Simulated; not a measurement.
Single-point calculation of AlPt

- system: AlPt (P2₁2₁2₁, 8 atoms in the cell)
- method: DFT, PBEsol, plane waves, PAW, spin-polarised

The structure derives from a Materials Project entry. Figures and captions count atoms from 1; the log counts them from 0 in places.

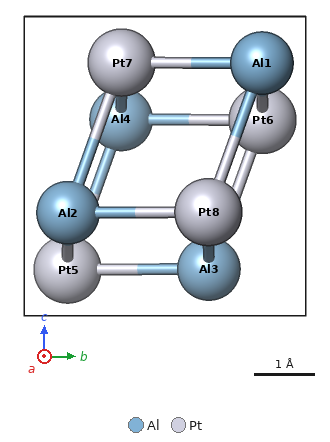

*The structure (ball-and-stick view of the cell of the calculation, along the a axis; atoms are numbered from 1 in the order of the input).*

Summary:

| quantity | value |
| --- | --- |
| outcome | converged |
| space group (tolerance 0.01 Å) | P2₁2₁2₁ (19) |
| electrons treated | 84 |
| free energy | −51641.6200 eV |
| Fermi energy | 17.519 eV |
| gap on the k-point mesh | none (metallic) |
| net moment of the cell | 0.00 μB |
| integrated absolute moment | 0.00 μB |
| pressure | 7.69 GPa |
| largest force (length of the vector) | 0.170 eV/Å |
| hardware | 2 threads of Arm Neoverse N1, 16 GiB of memory available, shared host |
| wall time | 2.3 min (CPU time 4.6 min) |
| peak memory | 1.1 GiB |

Settings chosen away from the usual ones: magnetization set to {"spin_polarized": true}. The program warns: some starting moments were not kept. Spin–orbit coupling is left out, which matters for Pt.

Input file:
```yaml
crystal:
  lattice:
    - [4.7224492663, 0.0, 0.0]
    - [0.0, 4.7224492663, 0.0]
    - [0.0, 0.0, 5.0145595301]
  atoms:
    - { symbol: Al, position: [0.8441717379, 0.8441717379, 0.8441717379], spin: 0.2 }
    - { symbol: Al, position: [0.6558282621, 0.1558282621, 0.3441717379], spin: 0.2 }
    - { symbol: Al, position: [0.3441717379, 0.6558282621, 0.1558282621], spin: 0.2 }
    - { symbol: Al, position: [0.1558282621, 0.3441717379, 0.6558282621], spin: 0.2 }
    - { symbol: Pt, position: [0.153982812, 0.153982812, 0.153982812], spin: 0.2 }
    - { symbol: Pt, position: [0.346017188, 0.846017188, 0.653982812], spin: 0.2 }
    - { symbol: Pt, position: [0.653982812, 0.346017188, 0.846017188], spin: 0.2 }
    - { symbol: Pt, position: [0.846017188, 0.653982812, 0.346017188], spin: 0.2 }
basis:
  ecutwfc: 420
kpoints:
  mp_grid: { grid: [8, 8, 8] }
hamiltonian:
  xc: pbesol
scf:
  occupations: { method: gaussian, width: 0.15 }
output:
  forces: true
  eigenvalues: true
  stress: true
magnetization:
  spin_polarized: true
```

Run as:
```bash
dft run input.yaml --threads 2 --pin off --max-ram 5120MiB --backend cpu --events-out ev --progress --plain --runs-dir out
```

Output:
```
Engine: dft, aarch64-unknown-linux-gnu
Pseudopotentials: kind: paw
Pseudopotential: Al, paw, valence charge 3, recommended cutoff 420 eV (normal), Al.paw
Pseudopotential: Pt, paw, valence charge 18, recommended cutoff 420 eV (normal), Pt.paw
Functional definition: PBEsol
  exchange = pbesol_x
  correlation = pbesol_c
Crystal: 8 atoms, lattice volume = 111.832 Å³
Basis set: ecut = 420 eV, 2209 PW (Γ), exchange–correlation on 64×64×72 points (8 copies of the dense FFT grid, shifted against one another)
Bands: 52, of which v1, the nominal top of the filled ones, is band 42 counted from 1 (41 counted from 0)
Symmetry: 4 space group operations
Space group: P212121 (ITA 19), of the structure as read, at distance tolerance 4.8e-5 Å
Magnetic group: BNS 19.25 (UNI 123), of the structure as read, at distance tolerance 4.8e-5 Å
k-points: 125 of 512 (time reversal used)
Non-local potential: Al, projectors of the file, l = 0: 2, l = 1: 2, l = 2: 1
Non-local potential: Pt, projectors of the file, l = 0: 3, l = 1: 2, l = 2: 2, l = 3: 1
PAW form: soft (Blöchl's): semilocal exchange-correlation on the pseudo side does not see the compensation charge
PAW frozen core: Al, regenerated for the run's functional, and the local potential with it (the file was generated under x = pbe(κ = 0.804, μ = 0.2195149727645171), c = pbe(β = 0.06672455060314922))
PAW frozen core: Pt, regenerated for the run's functional, and the local potential with it (the file was generated under x = pbe(κ = 0.804, μ = 0.2195149727645171), c = pbe(β = 0.06672455060314922))
PAW one-centre angular grid: Al, 110 points (default); XC on 64 Gauss nodes
PAW one-centre angular grid: Pt, 590 points (default); XC on 64 Gauss nodes
Initial density: superposition of atomic densities (chi_scale 0.1, normalization cell)
Starting moments: Σ|m| = 1.6 μB on 8 of 8 sites
Initial wavefunctions: pseudopotential atomic-orbital guess
Functional: x = pbesol(κ = 0.804, μ = 0.12345679012345678), c = pbesol(β = 0.046)
SCF iter   1: F=—  HF=-51637.930798 eV  |F-HF|=—  |Δ(HF+E_count)|=         —  Δρ=4.45e-2 (↑4.45e-2 ↓3.43e-2)  dr2=6.99e0  dr2_m=8.66e-2  M=0.057 μB ∫|m|=0.098 μB  β_m=0.30  ethr=3.10e-3  ⟨swp⟩=7.9  Hψ=53432  notcnv=0  defer=26
Mixer restart at iter 1: flushing history
preconditioner: auto → Kerker (q_TF=auto, 2.601 Å⁻¹)  [metal: Δε(μ)=0.008 eV  Ē_g=8.749 eV  σ=0.150 eV  W_gap=0.03  n_scr=28 (ndim 8)  ℏωp=25.3 eV  f_vac=0.000  D(μ)=1.23/eV (n_scr^D=6)]
spin=Collinear: Kerker preconditioning applied to the charge; magnetization (m = ρ↑ − ρ↓) channel mixes plain (no charge-response kernel on spin).
SCF iter   2: F=—  HF=-51639.557059 eV  |F-HF|=—  |Δ(HF+E_count)|=    1.63e0  Δρ=2.95e-2 (↑2.95e-2 ↓2.30e-2)  dr2=2.94e0  dr2_m=4.21e-2  M=0.044 μB ∫|m|=0.076 μB  β_m=0.56  ethr=3.10e-3  ⟨swp⟩=2.9  Hψ=22012  notcnv=0  defer=746
SCF iter   3: F=—  HF=-51641.609612 eV  |F-HF|=—  |Δ(HF+E_count)|=    2.05e0  Δρ=5.56e-3 (↑5.53e-3 ↓5.56e-3)  dr2=7.91e-2  dr2_m=6.19e-4  M=0.009 μB ∫|m|=0.020 μB  β_m=0.78  ethr=3.10e-3  ⟨swp⟩=2.0  Hψ=20665  notcnv=0  defer=746
SCF iter   4: F=—  HF=-51641.622109 eV  |F-HF|=—  |Δ(HF+E_count)|=   1.25e-2  Δρ=9.07e-4 (↑8.82e-4 ↓9.07e-4)  dr2=3.96e-3  dr2_m=1.17e-5  M=-0.000 μB ∫|m|=0.001 μB  β_m=0.89  ethr=9.42e-5  ⟨swp⟩=2.0  Hψ=20424  notcnv=0  defer=717
SCF iter   5: F=—  HF=-51641.620359 eV  |F-HF|=—  |Δ(HF+E_count)|=   1.75e-3  Δρ=3.14e-4 (↑3.14e-4 ↓3.08e-4)  dr2=5.41e-4  dr2_m=4.89e-7  M=-0.000 μB ∫|m|=0.000 μB  β_m=0.95  ethr=4.72e-6  ⟨swp⟩=2.4  Hψ=16655  notcnv=0  defer=717
SCF iter   6: F=—  HF=-51641.620096 eV  |F-HF|=—  |Δ(HF+E_count)|=   2.62e-4  Δρ=6.14e-5 (↑6.14e-5 ↓5.27e-5)  dr2=1.34e-5  dr2_m=2.95e-8  M=-0.000 μB ∫|m|=0.000 μB  β_m=0.97  ethr=6.44e-7  ⟨swp⟩=2.0  Hψ=19490  notcnv=0  defer=717
SCF iter   7: F=—  HF=-51641.620045 eV  |F-HF|=—  |Δ(HF+E_count)|=   5.14e-5  Δρ=1.21e-5 (↑1.21e-5 ↓1.11e-5)  dr2=7.79e-7  dr2_m=8.50e-10  M=-0.000 μB ∫|m|=0.000 μB  β_m=0.99  ethr=1.60e-8  ⟨swp⟩=2.0  Hψ=19444  notcnv=0  defer=717
SCF iter   8: F=—  HF=-51641.620045 eV  |F-HF|=—  |Δ(HF+E_count)|=   1.88e-7  Δρ=1.89e-6 (↑1.89e-6 ↓1.87e-6)  dr2=1.49e-8  dr2_m=1.44e-11  M=-0.000 μB ∫|m|=0.000 μB  β_m=0.99  ethr=9.28e-10  ⟨swp⟩=2.0  Hψ=19481  notcnv=0  defer=717
SCF iter   9: F=-51641.620045 eV  HF=-51641.620045 eV  |F-HF|=6.00e-9  |Δ(HF+E_count)|=   1.37e-8  Δρ=1.10e-6 (↑1.10e-6 ↓1.06e-6)  dr2=7.21e-9  dr2_m=7.61e-13  M=0.000 μB ∫|m|=0.000 μB  ethr=1.77e-11  ⟨swp⟩=8.2  Hψ=47415  notcnv=0
SCF 1 converged in 9 iterations: F = -51641.620045 eV  dr2 = 7.21e-9
  greatest PAW one-centre occupation: 1.000 electrons in one spin orbital (limit 2), on the Pt atom at site 7 (counted from 0), in its partial waves of l = 0
WARN: the starting moments were not kept: the SCF closed with an absolute magnetisation of 1.3e-6 μB, where they sum to 1.6 μB in size (8 sites). That is at most 0.1 of that sum. Measured as dr2_m measures the in/out step, that magnetisation stands 7.3e-14 eV from none, at or under the dr2_threshold of 1.0e-7 eV: it is no larger than a step whose dr2_m would equal this threshold. The system may hold no moment; this SCF shows only that its start led to no more than that. To try another start: raise the starting moments (crystal.atoms[].spin, magnetization.per_species, magnetization.initial_magnetization, or on a non-collinear deck that types none of these the spinor_matrix: blocks that start its atoms; where the total moment is fixed, keep their sum and leave initial_magnetization as it is; typed ones take the place of any that the run laid by itself, positive ones on a crystal's lanthanoids without a Hubbard term where scf.initial_density.shell_occupations: [] is typed) or, if the notice of its spin-set hold's release reads "site moments contracting" or "site moments show no strong build", lengthen the hold (scf.mixing.spin_hold: { on: { confirm: 4 } }). Each may lead to a state that holds a moment. A second SCF, from the converged charge density, with the starting moments and any scf.initial_density.shell_occupations laid on it anew, would have followed, and was not run: the deck does not ask for one (magnetization.retry_lost_moments is false, the default). To let it run, set magnetization.retry_lost_moments: true and run the deck again, where that key's refused combinations let it; where memory then withholds it, that run's warning says so.
SCF converged after 9 iterations
Magnetization: 0.0000 μB (42.0000 up, 42.0000 down)
Absolute magnetization: 0.0000 μB (∫|ρ↑−ρ↓|, with the PAW one-centre terms)
Spin contamination: 0.0000 ħ² per cell (⟨S²⟩ above its minimum at these occupations)
Per-site moments (μB) at R_I (Å): [(6.157033046682071e-8, 1.0387364304255196), (6.157033060728606e-8, 1.0387364304255196), (6.15703304979199e-8, 1.0387364304255196), (6.157033053510177e-8, 1.0387364304255196), (-1.1833938442674338e-7, 1.0387364304255196), (-1.183393846247261e-7, 1.0387364304255196), (-1.1833938432883599e-7, 1.0387364304255196), (-1.1833938456194347e-7, 1.0387364304255196)]
Free energy (F): -51641.620045 eV
Harris-Foulkes:  -51641.620045 eV  (|F-HF|=6.00e-9)
Internal energy: -51641.603902 eV  (E = F + TS)
E sigma→0 (E₀):  -51641.611973 eV
Entropy (-TS):   -0.016144 eV (-2.018 meV/atom)
Fermi energy:    17.519199 eV
--- Per-component energies (eV) ---
  E_band       = -825.563479
  E_kinetic    = 2669.033513
  E_local      = -8514.650994  (includes V_loc(G=0)·N_el)
  E_nonlocal   = 847.724176
  E_hartree    = 3348.195409
  E_xc         = -1211.433543
  E_vxc        = -1342.656337  (∫ρ·V_xc dr)
  E_paw        = -39085.680877  (= ΣΔE_a)
  E_vpaw       = -1181.396123  (= ΣTr[D̂ρ^β])
  E_aug_tail   = 0.000718  (compensation charges beyond the density's cutoff)
  E_ewald      = -9696.016785
  E_core_change = 1.224481  (= ΣΔE_core)
  E_smearing   = -0.016144  (= −TS)
  E_closure    = 0.000000  (closes the sum)
  Σ components = -51641.620045   (vs F -51641.620045, Δ=0.00e0)
--- Forces (eV/Å), atoms counted from 1 ---
  atom   1  Al     0.14040309    -0.07359738     0.06087001
  atom   2  Al    -0.14040309     0.07359738     0.06087001
  atom   3  Al     0.14040309     0.07359738    -0.06087001
  atom   4  Al    -0.14040309    -0.07359738    -0.06087001
  atom   5  Pt    -0.02846979     0.04790481    -0.06470865
  atom   6  Pt     0.02846979    -0.04790481    -0.06470865
  atom   7  Pt    -0.02846979    -0.04790481     0.06470865
  atom   8  Pt     0.02846979     0.04790481     0.06470865
  max |Σ_I F_I| component: 2.78e-17 eV/Å
--- Stress (GPa, compression-positive) ---
       11.346382       0.000000       0.000000
        0.000000      11.885019       0.000000
        0.000000       0.000000      -0.157285
  P = ⅓ Tr σ = 7.6914 GPa (76.914 kbar)
--- Band table (eV; the first three rows and the last of 250) ---
  k-point 0 ↑: bands = ["-81.3416", "-81.3346", "-81.3340", "-81.3327", "-35.6365", "-35.6264", "-35.6250", "-35.5821", "-35.5744", "-35.5665", "-35.5586", "-35.5221", "-35.5123", "-35.4931", "-35.4905", "-35.4762", "5.9097", "10.1489", "10.3340", "10.3727", "11.6662", "11.7636", "11.8115", "12.2257", "12.2426", "12.2693", "12.6378", "13.0092", "13.1070", "13.2059", "13.2211", "13.3232", "14.1805", "14.2016", "14.2243", "15.2654", "15.3721", "15.5379", "15.7035", "15.7278", "17.1392", "17.2972", "17.3759", "21.6207", "21.6563", "21.7858", "21.8281", "22.0764", "22.4960", "22.6246", "22.7155", "22.9616"]
  k-point 1 ↑: bands = ["-81.3414", "-81.3353", "-81.3335", "-81.3326", "-35.6370", "-35.6325", "-35.6170", "-35.5841", "-35.5824", "-35.5600", "-35.5557", "-35.5208", "-35.5110", "-35.4944", "-35.4906", "-35.4784", "6.0184", "9.8251", "10.3877", "10.4355", "11.5910", "11.7586", "11.7989", "12.1564", "12.2061", "12.5681", "12.6959", "12.7898", "12.8712", "13.1126", "13.3346", "13.5914", "14.1216", "14.2171", "14.4688", "15.1873", "15.2490", "15.3306", "15.6142", "16.2085", "16.8863", "17.1913", "17.9304", "20.6697", "21.1248", "21.3804", "21.4269", "22.2367", "22.5664", "22.9375", "23.3132", "23.4740"]
  k-point 2 ↑: bands = ["-81.3408", "-81.3365", "-81.3330", "-81.3326", "-35.6382", "-35.6370", "-35.6074", "-35.5892", "-35.5888", "-35.5643", "-35.5403", "-35.5171", "-35.5074", "-35.4975", "-35.4916", "-35.4849", "6.3400", "9.1641", "10.4191", "10.4984", "11.3908", "11.6635", "11.9855", "12.2205", "12.2818", "12.4367", "12.5318", "12.8539", "12.8778", "13.2095", "13.3558", "13.9024", "14.0985", "14.2874", "14.8145", "14.8224", "15.0976", "15.1509", "15.8519", "16.0746", "16.9088", "17.1241", "18.8974", "19.6780", "20.2523", "20.9165", "21.0323", "22.2843", "22.8275", "22.9288", "23.5381", "24.2270"]
  k-point 124 ↓: bands = ["-81.3357", "-81.3357", "-81.3357", "-81.3357", "-35.6256", "-35.6256", "-35.6256", "-35.6256", "-35.5535", "-35.5535", "-35.5535", "-35.5535", "-35.4875", "-35.4875", "-35.4875", "-35.4875", "9.8388", "9.8388", "9.8388", "9.8388", "11.2060", "11.2060", "11.2060", "11.2060", "12.3724", "12.3724", "12.3724", "12.3724", "12.8945", "12.8945", "12.8945", "12.8945", "14.5791", "14.5791", "14.5791", "14.5791", "14.9076", "14.9076", "14.9076", "14.9076", "16.6507", "16.6507", "16.6507", "16.6507", "23.9079", "23.9079", "23.9079", "23.9079", "24.8070", "24.8070", "24.8070", "24.8070"]
```

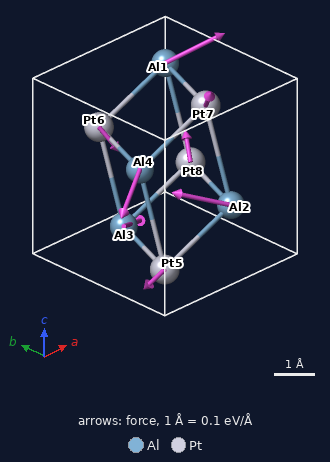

*Forces on the atoms as pink arrows (ball-and-stick view of the cell of the calculation, seen at an oblique angle; atoms are numbered from 1 in the order of the input).*

The largest act on all 4 Al atoms (0.17 eV/Å); all 4 Pt atoms (0.09 eV/Å). The geometry is not a stationary point of this energy.

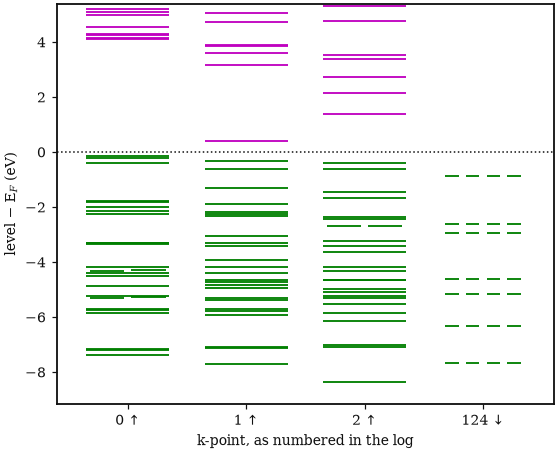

*Kohn–Sham levels near the Fermi level (dotted) at the few k-points that the log prints; levels within 0.02 eV of each other stand side by side.*

The system is metallic on the full mesh.
